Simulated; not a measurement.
**A Fermi-surface study of LaAu3 (space group Fm-3m, No. 225)**

The calculation's input:

```yaml
crystal:
  lattice:
    - [0.0, 3.55196667, 3.55196667]
    - [3.55196667, 0.0, 3.55196667]
    - [3.55196667, 3.55196667, 0.0]
  atoms:
    - { symbol: La, position: [0.0, 0.0, 0.0] }
    - { symbol: Au, position: [0.25, 0.25, 0.25] }
    - { symbol: Au, position: [0.75, 0.75, 0.75] }
    - { symbol: Au, position: [0.5, 0.5, 0.5] }
basis:
  ecutwfc: 420
kpoints:
  mp_grid: { grid: [10, 10, 10] }
hamiltonian:
  xc: lda
scf:
  occupations: { method: gaussian, width: 0.05 }
output:
  forces: true
  eigenvalues: true
  eigenstates:
    nscf_kmesh: { grid: [28, 28, 28] }
    top_band: c6
    de_dk: true
    localisation: true
  stress: true
checkpoint:
  write: ck
  compress: false
  write_wavefunctions: false
  write_every: 100000
```

Launched as:

```sh
dft run input.yaml --threads 1 --pin off --max-ram 3072MiB --backend cpu --events-out ev --progress --plain --runs-dir out
```

Theory: DFT LDA, scalar-relativistic, plane waves, PAW; levels and slopes on a dense k mesh at the converged density. No spin polarisation. The levels come from a k mesh of 28×28×28 points. Cell and positions as given, without relaxation (residual pressure −7 GPa). The cell comes from a database of computed structures, not from a measurement.

Part 1: The sheets

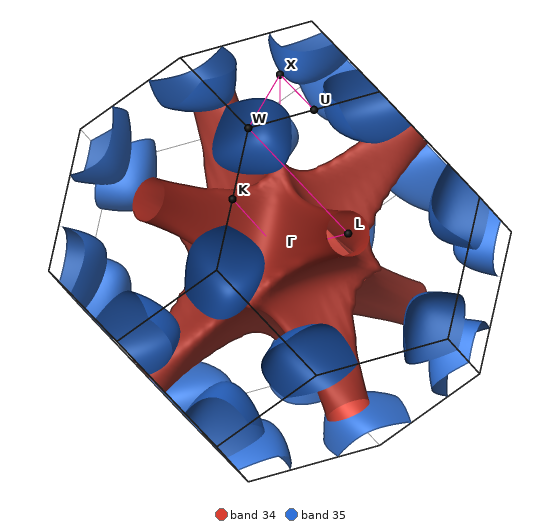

Computed Fermi surface of this crystal. Each colour is one band. The brighter face of a sheet looks towards empty states.

Q: What does each sheet look like, and where are the electron and hole pockets?

A: Two bands cross the Fermi level; this is a three-dimensional metal.

Band 34: an open hole network that joins neighbouring zones in all directions (11 % of the zone).
Band 35: six electron pockets centred at W (each 1.8 % of the zone).
A pocket cut by a face of the zone is counted once with the part on the opposite face.

Q: How large are the density of states and the plasma frequency?

A: The density of states at the Fermi level is 1.1 states/eV per primitive cell. The intraband plasma frequency is 4.6 eV in all directions.

Part 2: Speeds

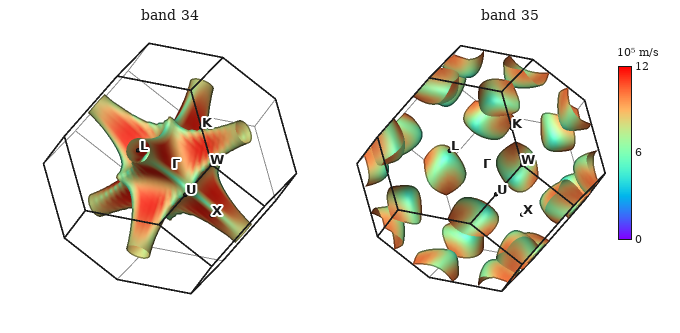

Fermi surface of this crystal, coloured by the Fermi speed.

Q: How fast are the electrons on each sheet?

A: Band 34: 6.1 to 11 × 10⁵ m/s over most of the sheet, 9.0 × 10⁵ m/s on average over states. Band 35: 5.5 to 10 × 10⁵ m/s over most of the sheet, 7.7 × 10⁵ m/s on average over states.

Part 3: Cuts and bands

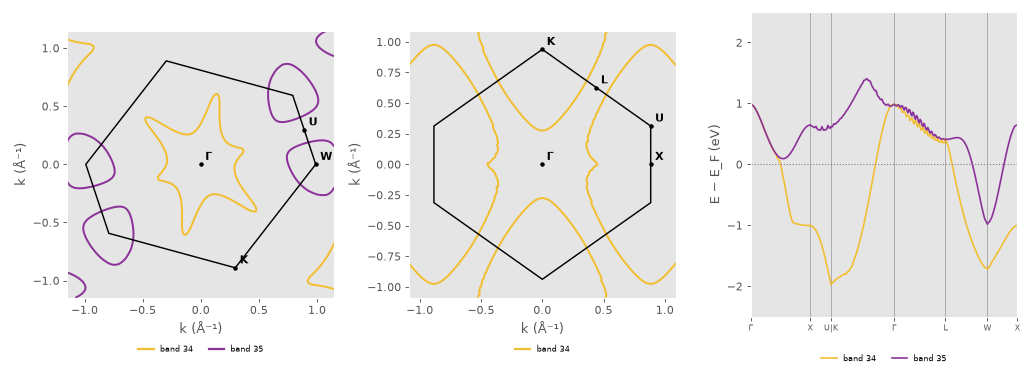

This crystal: cuts through the Fermi surface in the plane through Γ, W and U and the plane through Γ, X and L, and the bands that cross the Fermi level.

Q: Give each band's level at the labelled points, in eV from the Fermi level.

A:
```json
{"band": "band 34", "Γ": "+0.98", "X": "−1.00", "L": "+0.41", "W": "−1.72"}
{"band": "band 35", "Γ": "+0.98", "X": "+0.64", "L": "+0.41", "W": "−0.98"}
```

Negative values are filled states.

Spin-orbit coupling is left out; with La and Au it can split, shift or remove sheets. Necks and pockets thinner than about two mesh steps aren't resolved, so separate pockets may in truth be joined.

Cost: 56 s on 1 thread of Intel(R) Xeon(R) 6975P-C (Granite Rapids) (shared host), peak memory 1.3 GiB.
